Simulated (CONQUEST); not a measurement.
**Converge calculation, with input and output: HfBe₂**

System: HfBe₂ (6 atoms in the cell).
Method: Kohn-Sham DFT of a periodic cell, PBEsol, PseudoDojo NC PBEsol, no spin polarisation (CONQUEST 1.3).

The structure derives from a Materials Project entry. It belongs to a series of runs on one base structure; here: grid_cutoff = 60.

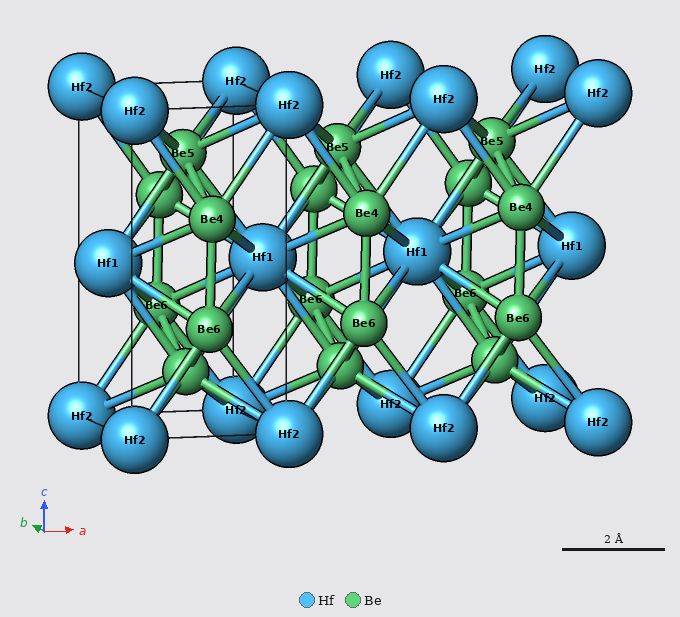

Figure 1. The structure as given in the input (ball-and-stick view of the cell of the calculation, repeated 3 × 1 × 1, seen slightly off an axis; atoms are numbered from 1 in the order of the input).

Input:
```
IO.Title HfBe2
IO.Coordinates coords.dat
IO.FractionalAtomicCoords T
IO.Iprint 2
IO.Iprint_init 1
General.NumberOfSpecies 2
General.PseudopotentialType hamann
AtomMove.TypeOfRun static
AtomMove.FullStress T
Grid.GridCutoff 60
DM.SolutionMethod diagon
Diag.MPMesh T
Diag.GammaCentred T
Diag.MPMeshX 5
Diag.MPMeshY 4
Diag.MPMeshZ 3
Diag.kT 0.00183747
minE.SCTolerance 1e-6
SC.MaxIters 100
IO.AtomChargeOutput T
%block ChemicalSpeciesLabel
1 178.490 Hf
2 9.010 Be
%endblock
```

Run on 1 thread of AMD EPYC (Zen 3), 24 GiB of memory available, shared host.

Command:
```bash
OMP_NUM_THREADS=1 Conquest
```

Log:
```
Simulation cell dimensions:     5.9904 a0 x     7.1422 a0 x    12.3707 a0

      Atomic coordinates (a0)
         Atom         X         Y         Z  Species
            1    0.0922    3.4714    6.1776        1
            2    0.0922    7.0425   12.3629        1
            3    3.0630    3.3363    2.0124        2
            4    3.0630    6.9074    8.1977        2
            5    2.9634    3.3776   10.2444        2
            6    2.9634    6.9487    4.0590        2

         Monkhorst-Pack mesh:   5 x   4 x   3 gamma-centred
        This calculation includes non-local pseudopotentials,
         with a maximum core radius of      8.18838327

    Job title: HfBe2
    Job to be run: static calculation

    Ground state search:
      Support functions represented with PAO basis
      1:1 PAO to SF mapping
      Non-spin-polarised electrons
      Solving for the K matrix using diagonalisation
      Using Fermi-Dirac smearing

    Integration grid size:     24 x   32 x   48

    Integration grid spacing:  0.250 a0 x 0.223 a0 x 0.258 a0

    Number of species:  2
    --------------------------------------------------------
    |   #  mass (au)  Charge (e)  SF Rad (a0)  NSF  Label  |
    --------------------------------------------------------
    |   1    178.490      12.000        8.505   19  Hf     |
    |   2      9.010       4.000        8.505    6  Be     |
    --------------------------------------------------------
          SCF tolerance:                 0.00000100
          SCF iterations:               100

    LibXC version:  6. 2. 2
    Using the GGA functional Perdew, Burke & Ernzerhof SOL
    Using the GGA functional Perdew, Burke & Ernzerhof SOL

           radial cut-off to be used is taken to be max PAO cut-off radius for this species:    8.188383

           greatest ang. mom. for making density from PAOs:  2

           radial cut-off to be used is taken to be max PAO cut-off radius for this species:    8.120937

           greatest ang. mom. for making density from PAOs:  1
    Minimum blocs/proc is      576. Maximum blocs/proc is      576
    set_atom_dens: In set_atomic_density, electrons :      40.000000000000
 matrix_size & matrix_size_padH =           62          62

    Screened ion int: energy:     -97.892355709824 Ha

    new_SC_potl: Starting.  Tolerance:  0.10000E-05

    PulayMixSC: Starting Pulay mixing, A_up =  0.500 A_dn =  0.500
    PulayMixSC: Spin non-polarised calculation.
          Harris-Foulkes Energy            :      -168.356723515687378 Ha
          GroundState Energy (E-(1/2)TS)   :      -168.357198213675190 Ha
          Free Energy (E-TS)               :      -168.357672911663002 Ha
          DFT Total Energy                 :      -168.192348769327793 Ha
          Total number of electrons        :        39.999999999999851
    PulayMixSC: Pulay iteration     1 residual:              0.36348E-02
          Harris-Foulkes Energy            :      -168.285662268360227 Ha
          GroundState Energy (E-(1/2)TS)   :      -168.286084481840334 Ha
          Free Energy (E-TS)               :      -168.286506695320412 Ha
          DFT Total Energy                 :      -168.277698428083937 Ha
          Total number of electrons        :        40.000029599484499
    PulayMixSC: Pulay iteration     2 residual:              0.11612E-02
          Harris-Foulkes Energy            :      -168.282149946160075 Ha
          GroundState Energy (E-(1/2)TS)   :      -168.282577639058047 Ha
          Free Energy (E-TS)               :      -168.283005331956019 Ha
          DFT Total Energy                 :      -168.281774158879784 Ha
          Total number of electrons        :        40.000046363012579
    PulayMixSC: Pulay iteration     3 residual:              0.48694E-03
          Harris-Foulkes Energy            :      -168.281872902178009 Ha
          GroundState Energy (E-(1/2)TS)   :      -168.282316281731340 Ha
          Free Energy (E-TS)               :      -168.282759661284672 Ha
          DFT Total Energy                 :      -168.281841091046118 Ha
          Total number of electrons        :        40.000060535172508
    PulayMixSC: Pulay iteration     4 residual:              0.65245E-04
          Harris-Foulkes Energy            :      -168.281866614503429 Ha
          GroundState Energy (E-(1/2)TS)   :      -168.282304381728466 Ha
          Free Energy (E-TS)               :      -168.282742148953503 Ha
          DFT Total Energy                 :      -168.281864929199571 Ha
          Total number of electrons        :        40.000062015480992
    PulayMixSC: Pulay iteration     5 residual:              0.11641E-04
          Harris-Foulkes Energy            :      -168.281865347401009 Ha
          GroundState Energy (E-(1/2)TS)   :      -168.282303768901727 Ha
          Free Energy (E-TS)               :      -168.282742190402445 Ha
          DFT Total Energy                 :      -168.281865316573203 Ha
          Total number of electrons        :        40.000062475179497
    PulayMixSC: Pulay iteration     6 residual:              0.21294E-05
          Harris-Foulkes Energy            :      -168.281865325499041 Ha
          GroundState Energy (E-(1/2)TS)   :      -168.282303696988265 Ha
          Free Energy (E-TS)               :      -168.282742068477518 Ha
          DFT Total Energy                 :      -168.281865325391209 Ha
          Total number of electrons        :        40.000064624024951
    PulayMixSC: Pulay iteration     7 residual:              0.23312E-06
    PulayMixSC: Reached SCF tolerance of  0.23312E-06 after      7 iterations
      | Number of electrons      =        40.000065
      |* band energy as 2Tr[K.H] =       -64.265324084751128 Ha
      |  screened ion-ion energy =       -97.892355709824045 Ha
      |  Ha correction           =         1.121334071254007 Ha
      |  XC correction           =        -7.245518617272115 Ha
      | GS Energy as E-(1/2)TS   =      -168.282303696988265 Ha
      | Free Energy as E-TS      =      -168.282742068477518 Ha
      |* Harris-Foulkes energy   =      -168.281865325499041 Ha
      |* DFT total energy        =      -168.281865325391209 Ha
      |  estimated accuracy      =        -0.000000000107832 Ha

    force: Forces on atoms (Ha/a0)
    force:  Atom   X              Y              Z
    force:     1  -0.0056132657  -0.0119438980  -0.0050293565
    force:     2  -0.0056132657  -0.0119438980  -0.0050293565
    force:     3  -0.0005279247   0.0090400564   0.0062100159
    force:     4  -0.0005279247   0.0090400564   0.0062100159
    force:     5   0.0063035700   0.0037928445   0.0096292728
    force:     6   0.0063035700   0.0037928445   0.0096292728

    force: Maximum force :        0.01194390(Ha/a0) on atom         2 in y direction
    force: Force Residual:        0.01247490 Ha/a0
    force: Total stress:          2.33954615    -0.28813039    -0.11253297 GPa
                            -0.28813039     1.26254136    -0.09097217
                            -0.11253297    -0.09097217     0.21990881
    force: Average pressure:     -1.27399877 GPa

    force: Finished force
    get_E_and_F: Change in energy during last step of electronic optimisation:  0.21902E-07

    BIBLIOGRAPHY: Please consider citing the following references in the conquest.bib file

    CONQUEST:         Bowler2002pt, Miyazaki2004, Nakata2020
    Basis:            Bowler2019
    DM:               Bowler:2006xr
    Pseudopotentials: Hamann2013, Bowler2019
    XC references from LibXC:
```

File coords.dat:
```
    5.9903528245     0.0000000000     0.0000000000
    0.0000000000     7.1422224051     0.0000000000
    0.0000000000     0.0000000000    12.3706920841
6
  0.0153990000   0.4860385000   0.4993725000 1 T T T
  0.0153990000   0.9860385000   0.9993725000 1 T T T
  0.5113270000   0.4671240000   0.1626710000 2 T T T
  0.5113270000   0.9671240000   0.6626710000 2 T T T
  0.4946920000   0.4729070000   0.8281150000 2 T T T
  0.4946920000   0.9729070000   0.3281150000 2 T T T
```

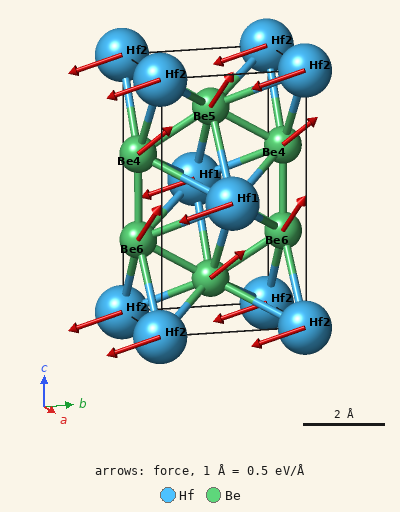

Figure 2. Forces on the atoms as red arrows (ball-and-stick view of the cell of the calculation, seen slightly off an axis; atoms are numbered from 1 in the order of the input). The largest act on Hf1, Hf2 (0.73 eV/Å); Be5, Be6 (0.62 eV/Å); Be3, Be4 (0.56 eV/Å). The geometry is not a stationary point of this energy.

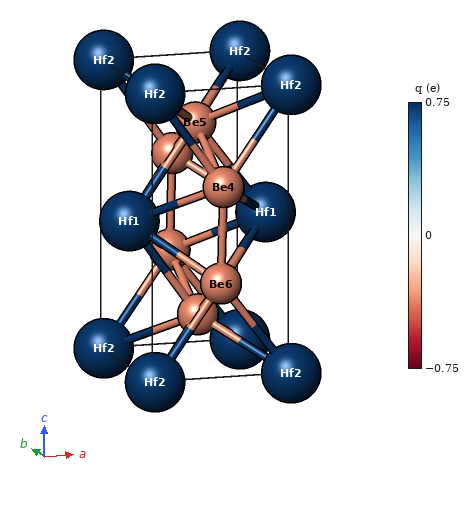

Figure 3. Mulliken charges, as the colour of each atom (ball-and-stick view of the cell of the calculation, seen slightly off an axis; atoms are numbered from 1 in the order of the input). By element: Hf +0.72 and Be −0.36 e.

Results in brief:

```tsv
quantity	value
outcome	converged
space group (tolerance 0.01 Å)	P1 (1)
electrons treated	40
free energy	−4579.2067 eV
Fermi energy of the self-consistent step	−8.017 eV
gap on the k-point mesh	none (metallic)
pressure	−1.27 GPa
largest force (length of the vector)	0.726 eV/Å
wall time	36 s
peak memory	0.5 GiB
```

Spin–orbit coupling is left out, which matters for Hf.
